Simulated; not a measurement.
# MnCl2 (Scacchite): orbital moments and g values

Aim: the g tensor that the resonance of MnCl2 (Scacchite) should show and the anisotropy of its spins, with the hyperfine coupling at the magnetic ion.

Program: an electronic-structure code. Level of theory: DFT, PBE+U, plane-wave PAW, PAW set soft_2, collinear spin, scalar-relativistic. Results are calculated unless marked as measured.

The database entry behind the starting cell has ideal inner coordinates that were not refined, so it need not match the best structure at ambient conditions.

### 1. Starting point

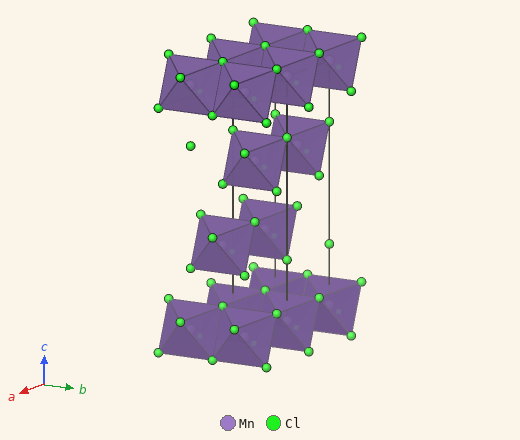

The starting structure, seen from a free direction (manganese light purple, chlorine green). 2×1×1 cells are drawn. This picture shows the conventional cell, with its axes. Bonds to atoms that aren't drawn are left out. Some periodic images of atoms are drawn too.

The structure is an entry of the Crystallography Open Database.

The primitive cell that is run holds one Mn ion, whose images are parallel to it.

### 2. Spin density and spin-orbit coupling

One collinear run gives the spin density, also at the nuclei; a second pass then couples the two spin channels by spin-orbit coupling for several directions of the moment, which gives orbital moments and direction energies. U = 4 eV on Mn is meant to offset the tendency of semilocal functionals to spread the spin.

The input, input.yaml:

```yaml
crystal:
  lattice:
    - [1.843, 1.0640565461, 5.8233333333]
    - [-1.843, 1.0640565461, 5.8233333333]
    - [0.0, -2.1281130922, 5.8233333333]
  atoms:
    - { symbol: Mn, position: [0.0, 0.0, 0.0], spin: 5.0 }
    - { symbol: Cl, position: [0.75, 0.75, 0.75] }
    - { symbol: Cl, position: [0.25, 0.25, 0.25] }
magnetization:
  spin_polarized: true
kpoints:
  mp_grid: { grid: [6, 6, 6] }
scf:
  lower_state_search: "off"
  occupations: { method: fermi_dirac, width: 0.01 }
hamiltonian:
  xc: pbe
  hubbard: [{ species: Mn, l: d, u_eff: 4 }]
output:
  efg:
    contact_densities: true
    quadrupole_moments_barn: { Mn: 0.33, Cl: -0.08112 }
  forces: true
  eigenstates:
    nscf_kmesh: { grid: [6, 6, 6] }
    top_band: c41
    magnetocrystalline_anisotropy:
      directions:
# [... lines on directions and stored grids left out ...]
```

Command:

```bash
> dft run input.yaml --threads 2 --pin off --max-ram 5120MiB --backend cpu --events-out ev --progress --plain --runs-dir out
```

Numbers of over 12 decimals in the logs are rounded to 6 here.

The program printed:

```text
basis.fft_grid_basis auto: the FFT boxes are laid along the combinations [[1, -1, 0], [0, 1, 0], [0, -1, 1]] of the cell's own vectors, 3.686, 6.200 and 3.686 Å long. The dense box has 25×45×25 points. Along the cell's own vectors, as sized, it would have 45×45×45, 3.24 times as many. Of the 12 symmetry operations that the crystal satisfies within crystal.symmetry.tolerance (time reversal apart; of a slab, those that [...]
[...]
Engine: dft, aarch64-unknown-linux-gnu
Pseudopotentials: kind: paw
Pseudopotential: Mn, paw, valence charge 15, recommended cutoff 420 eV (normal), Mn.paw
Pseudopotential: Cl, paw, valence charge 7, recommended cutoff 420 eV (normal), Cl.paw
Functional definition: PBE
  parameter kappa = 0.804
  parameter beta = 0.066725
  exchange = pbe_x(kappa = kappa, mu = beta*pi^2/3)
  correlation = pbe_c(beta = beta)
Crystal: 3 atoms, lattice volume = 68.519 Å³
Basis set: ecut = 420 eV, 1333 PW (Γ), FFT grids on a1−a2, a2, −a2+a3, exchange–correlation on 50×90×50 points (8 copies of the dense FFT grid, shifted against one another)
Bands: 21, of which v1, the nominal top of the filled ones, is band 15 counted from 1 (14 counted from 0)
Symmetry: 12 space group operations
Space group: R-3m (ITA 166), of the structure as read, at distance tolerance 4.1e-5 Å
Magnetic group: BNS 166.97 (UNI 1327), of the structure as read, at distance tolerance 4.1e-5 Å
k-points: 32 of 216
Non-local potential: Mn, projectors of the file, l = 0: 3, l = 1: 2, l = 2: 3, l = 3: 1
Non-local potential: Cl, projectors of the file, l = 0: 2, l = 1: 2, l = 2: 2
PAW form: soft (Blöchl's): semilocal exchange-correlation on the pseudo side does not see the compensation charge
PAW one-centre angular grid: Mn, 590 points (default); XC on 64 Gauss nodes
PAW one-centre angular grid: Cl, 110 points (default); XC on 64 Gauss nodes
Initial density: superposition of atomic densities (chi_scale 0.1, normalization cell, long waves kept (reshape's long-wave potential 0.22 eV rms))
Starting moments: Σ|m| = 5 μB on 1 of 3 sites
Initial wavefunctions: pseudopotential atomic-orbital guess
Functional: x = pbe(κ = 0.804, μ = 0.219515), c = pbe(β = 0.066725)
SCF iter   1: F=—  HF=-6066.211073 eV  |F-HF|=—  |Δ(HF+E_count)|=         —  Δρ=2.71e-1 (↑8.14e-2 ↓2.71e-1)  dr2=1.12e2  dr2_m=6.66e0  M=2.236 μB ∫|m|=2.325 μB  β_m=0.30  ethr=3.10e-3  ⟨swp⟩=5.7  Hψ=6070  notcnv=0
preconditioner: auto → Kerker (q_TF=auto, 2.364 Å⁻¹)  [metal: Δε(μ)=0.003 eV  Ē_g=10.653 eV  σ=0.010 eV  W_gap=0.07  n_scr=16 (ndim 8)  ℏωp=20.6 eV  f_vac=0.043  D(μ)=6.61/eV (n_scr^D=90)]
spin=Collinear: Kerker preconditioning applied to the charge; magnetization (m = ρ↑ − ρ↓) channel mixes plain (no charge-response kernel on spin).
SCF iter   2: F=—  HF=-6061.086867 eV  |F-HF|=—  |Δ(HF+E_count)|=    5.12e0  Δρ=4.00e-2 (↑4.00e-2 ↓2.96e-2)  dr2=2.17e0  dr2_m=3.84e-2  M=5.000 μB ∫|m|=5.000 μB  β_m=0.30  ethr=3.10e-3  ⟨swp⟩=4.0  Hψ=3968  notcnv=0  defer=97
preconditioner: auto → none  [insulator: Δε(μ)=3.391 eV  Ē_g=11.570 eV  σ=0.010 eV  W_gap=1.00  n_scr=16 (ndim 8)  ℏωp=20.6 eV  f_vac=0.027  D(μ)=0.00/eV (n_scr^D=0)  ε∞_Penn≈4.2]
SCF iter   3: F=—  HF=-6060.402642 eV  |F-HF|=—  |Δ(HF+E_count)|=   6.84e-1  Δρ=1.90e-2 (↑1.81e-2 ↓1.90e-2)  dr2=5.14e-1  dr2_m=1.15e-2  M=5.000 μB ∫|m|=5.000 μB  β_m=0.30  ethr=3.10e-3  ⟨swp⟩=2.9  Hψ=3114  notcnv=0  defer=80
Mixer restart at iter 3: flushing history
spin-set hold released at iteration 3 (the charge has settled, or the pull on large starting moments outlasts its swing): the magnetisation degrees of freedom join the quasi-Newton model from the next iteration; the mixer history was flushed
SCF iter   4: F=—  HF=-6060.317133 eV  |F-HF|=—  |Δ(HF+E_count)|=   8.55e-2  Δρ=9.60e-3 (↑6.88e-3 ↓9.60e-3)  dr2=5.84e-2  dr2_m=1.75e-2  M=5.000 μB ∫|m|=5.000 μB  β_m=0.38  ethr=1.77e-3  ⟨swp⟩=2.8  Hψ=2777  notcnv=0  defer=95
SCF iter   5: F=—  HF=-6060.397942 eV  |F-HF|=—  |Δ(HF+E_count)|=   8.08e-2  Δρ=5.41e-3 (↑3.30e-3 ↓5.41e-3)  dr2=1.51e-2  dr2_m=5.78e-3  M=5.000 μB ∫|m|=5.000 μB  β_m=0.49  ethr=2.01e-4  ⟨swp⟩=3.2  Hψ=2563  notcnv=0  defer=95
SCF iter   6: F=—  HF=-6060.444701 eV  |F-HF|=—  |Δ(HF+E_count)|=   4.68e-2  Δρ=1.52e-3 (↑8.18e-4 ↓1.52e-3)  dr2=3.04e-3  dr2_m=4.17e-4  M=5.000 μB ∫|m|=5.000 μB  β_m=0.54  ethr=5.19e-5  ⟨swp⟩=3.1  Hψ=2753  notcnv=0  defer=95
SCF iter   7: F=—  HF=-6060.447694 eV  |F-HF|=—  |Δ(HF+E_count)|=   2.99e-3  Δρ=3.47e-4 (↑2.74e-4 ↓3.47e-4)  dr2=4.12e-4  dr2_m=2.36e-5  M=5.000 μB ∫|m|=5.000 μB  β_m=0.61  ethr=1.05e-5  ⟨swp⟩=3.0  Hψ=2541  notcnv=0  defer=95
SCF iter   8: F=—  HF=-6060.447464 eV  |F-HF|=—  |Δ(HF+E_count)|=   2.30e-4  Δρ=5.62e-5 (↑5.48e-5 ↓5.62e-5)  dr2=3.88e-6  dr2_m=4.86e-7  M=5.000 μB ∫|m|=5.000 μB  β_m=0.68  ethr=1.42e-6  ⟨swp⟩=2.0  Hψ=2241  notcnv=0  defer=95
SCF iter   9: F=—  HF=-6060.447461 eV  |F-HF|=—  |Δ(HF+E_count)|=   3.13e-6  Δρ=2.36e-5 (↑2.36e-5 ↓1.16e-5)  dr2=2.93e-7  dr2_m=1.35e-7  M=5.000 μB ∫|m|=5.000 μB  β_m=0.65  ethr=1.34e-8  ⟨swp⟩=2.0  Hψ=2270  notcnv=0  defer=95
iter 10 met the thresholds in force, and the SCF goes on: an eigenvalue changes by 0.95 meV, over its tolerance of 0.50 meV (output.eigenvalues, Limitations)
SCF iter  10: F=-6060.447460 eV  HF=-6060.447460 eV  |F-HF|=1.17e-8  |Δ(HF+E_count)|=   5.94e-8  Δρ=8.25e-6 (↑8.25e-6 ↓2.49e-6)  dr2=3.02e-8  dr2_m=1.58e-8  M=5.000 μB ∫|m|=5.000 μB  β_m=0.78  ethr=3.45e-10  ⟨swp⟩=11.7  Hψ=9739  notcnv=0
SCF iter  11: F=-6060.447460 eV  HF=-6060.447460 eV  |F-HF|=1.35e-10  |Δ(HF+E_count)|=   5.60e-9  Δρ=8.52e-7 (↑8.52e-7 ↓7.13e-7)  dr2=2.50e-10  dr2_m=2.97e-10  M=5.000 μB ∫|m|=5.000 μB  ethr=1.04e-10  ⟨swp⟩=5.2  Hψ=7089  notcnv=0
SCF 1 converged in 11 iterations: F = -6060.447460 eV  dr2 = 2.50e-10
  greatest PAW one-centre occupation: 1.003 electrons in one spin orbital (limit 2), on the Mn atom at site 0 (counted from 0), in its partial waves of l = 1
NSCF: frozen V_eff on 32 k-points
Magnetocrystalline anisotropy: 0 of 32 k-points coupled
Magnetocrystalline anisotropy: 32 of 32 k-points coupled
SCF converged after 11 iterations
an eigenvalue changed by more than its tolerance at an iteration that met the thresholds in force, so the SCF went on 1 time: the last check found none over its tolerance
Magnetization: 5.0000 μB (17.0000 up, 12.0000 down)
Absolute magnetization: 5.0003 μB (∫|ρ↑−ρ↓|, with the PAW one-centre terms)
Spin contamination: 0.0075 ħ² per cell (⟨S²⟩ above its minimum at these occupations)
Per-site moments (μB) at R_I (Å): [(4.520628, 1.063604), (0.061678, 1.063604), (0.061678, 1.063604)]
Free energy (F): -6060.447460 eV
Harris-Foulkes:  -6060.447460 eV  (|F-HF|=1.35e-10)
Internal energy: -6060.447460 eV  (E = F + TS)
E sigma→0 (E₀):  -6060.447460 eV
Fermi energy:    5.996166 eV
[...]
--- Forces (eV/Å), atoms counted from 1 ---
  atom   1  Mn     0.00000000     0.00000000     0.00000000
  atom   2  Cl     0.00000000    -0.00000000    -0.33128439
  atom   3  Cl     0.00000000     0.00000000     0.33128439
  max |Σ_I F_I| component: 5.55e-17 eV/Å
--- PAW observables at the nuclei: V_zz in 10²¹ V/m², potentials from the cell's mean, atoms counted from 1 ---
  atom   1  Mn V_zz =    +0.357941   η = 0.0000   by run symmetry: allowed   C_q = +2.8561 MHz
            electrostatic potential = -3023.929876 V   contact ρ = 87779.507764 e/Å³   contact ρ_s (e/Å³): all electrons -3.524132, valence +6.153047
  atom   2  Cl V_zz =    -1.247831   η = 0.0000   by run symmetry: allowed   C_q = +2.4476 MHz
            electrostatic potential = -1774.482516 V   contact ρ = 24095.741497 e/Å³   contact ρ_s (e/Å³): all electrons +0.961978, valence +0.976571
  atom   3  Cl V_zz =    -1.247831   η = 0.0000   by run symmetry: allowed   C_q = +2.4476 MHz
            electrostatic potential = -1774.482516 V   contact ρ = 24095.741497 e/Å³   contact ρ_s (e/Å³): all electrons +0.961978, valence +0.976571
--- Band table (eV; the first three rows and the last of 64) ---
[...]
Occupation matrices written to <dir>
```

The job ended after 37 s (2 threads of Arm Neoverse V2, shared host; peak memory 0.46 GiB).

The cell carries 5.00 μB, S = 5/2 on each ion. Mn (atom 1) has 6 Cl at 2.58 Å round it and 4.52 μB in its sphere.

Energies and orbital moments by direction:

| direction | energy (meV) | orbital moment (μB) | on atom 1 (μB) |
| --- | --- | --- | --- |
| [1 0 0] | 0.0000 | 0.0006 | 0.0007 |
| [0 1 0] | 0.0000 | 0.0006 | 0.0007 |
| [0 0 1] | -0.0102 | 0.0006 | 0.0008 |
| [1 1 0] | 0.0000 | 0.0006 | 0.0007 |
| [1 0 1] | -0.0051 | 0.0006 | 0.0007 |
| [0 1 1] | -0.0051 | 0.0006 | 0.0007 |
| [1 1 1] | -0.0034 | 0.0006 | 0.0007 |

With g(n) = 2.0023 + L(n)/S, L and S summed over the cell's ions (S = 5/2), fitted to a symmetric tensor and averaged over the point group, the principal values are:

g = 2.0026, isotropic.

The direction energies per ion, fitted to a tensor and divided by S(S − 1/2), give D = -492 MHz.

Contact couplings, A_iso = (4μ₀/3h) μB g_N μN ρ_s(0)/2S, with the ion's S:

| atom | nucleus | atoms with this value | A_iso (MHz) |
| --- | --- | --- | --- |
| 1 | ⁵⁵Mn | 1 | -115.3 |
| 2 | ³⁵Cl | 2 | 12.5 |

The ion's own value rests on core polarisation and comes out too small in this program at this level.

### 3. Cost against result

No level is known beforehand to be right for these quantities, so the functional, U and numerical settings are varied. All functionals run on PAW datasets made for PBE.

Times are on 2 threads of Arm Neoverse V2, shared host.

| run | mesh | time | moment (μB) | g₁ | g₂ | g₃ | D (MHz) | A_iso ⁵⁵Mn (MHz) | A_iso ³⁵Cl (MHz) |
| --- | --- | --- | --- | --- | --- | --- | --- | --- | --- |
| PBE+U Mn 4 eV | 6×6×6 | 37 s | 5.00 | 2.0026 | 2.0026 | 2.0026 | -492 | -115.3 | 12.5 |
| PBE | 6×6×6 | 36 s | 5.00 | 2.0038 | 2.0038 | 2.0038 | -788 | -116.6 | 14.8 |
| PBE+U Mn 2 eV | 6×6×6 | 38 s | 5.00 | 2.0031 | 2.0031 | 2.0031 | -614 | -116.2 | 13.6 |
| PBE+U Mn 4 eV, cutoff 350 eV | 6×6×6 | 35 s | 5.00 | 2.0026 | 2.0026 | 2.0026 | -489 | -115.3 | 12.5 |
| PBEsol+U Mn 4 eV | 6×6×6 | 37 s | 5.00 | 2.0025 | 2.0025 | 2.0026 | -491 | -118.6 | 12.0 |

### 4. Results

| Quantity | Value |
| --- | --- |
| spin | S = 5/2 on Mn (as for Mn²⁺ high-spin d⁵), 6 Cl at 2.58 Å |
| g | 2.0026 (isotropic) |
| D | -492 MHz |
| A_iso on Mn, atom 1 | -115.3 MHz (⁵⁵Mn) |
| A_iso on Cl, atom 2 | 12.5 MHz (³⁵Cl) |

As a paramagnet of local spins, MnCl2 (Scacchite) has S = 5/2 on each ion and g = 2.0026 (isotropic), with D = -492 MHz (PBE+U Mn 4 eV); the run puts the contact coupling on Mn at -115 MHz. The shift from the free-electron value is small, as for a half-filled shell without orbital momentum. D < 0: the spin prefers the main axis. The mean g shift is +0.002 at U = 0 eV, +0.001 at U = 2 eV and +0.000 at U = 4 eV. The run with cutoff 350 eV moves g by less than 0.0001. Over the levels the principal g values move by up to 0.0013. Over the levels whose D holds up it spans -788 MHz to -491 MHz. Orbital moments are counted in the atomic spheres alone. The contact coupling of a d ion comes from core polarisation, which the runs underestimate, at times by more than half, by the functional and perhaps by the program's treatment of the core; the orbital part of the hyperfine coupling isn't included. The parallel pattern is a device, not a claim about the crystal's order. In it the couplings also hold the fields sent by neighbouring ions, which cancel in part in other patterns, so they aren't those of a dilute ion. In a concentrated magnet the direction energies also hold anisotropic exchange, and the dipolar anisotropy, which can be as large as this, is left out, so the crystal's easy axis can differ.

[Logs are printed without paths, hosts, clocks, repeated set-up lines and the standing remarks that a program may print on its own settings, such as how far it seeks lower states.]

[Hosts, paths, dates, database ids (printed as entryN), source tags and the programs' standing remarks are cut or masked in the printed files.]

[A later check with an all-electron program, on Mn²⁺ in one crystal, gave about the same coupling, so for Mn the shortfall against experiment is probably not the program's treatment of the core; other ions were not checked so.]
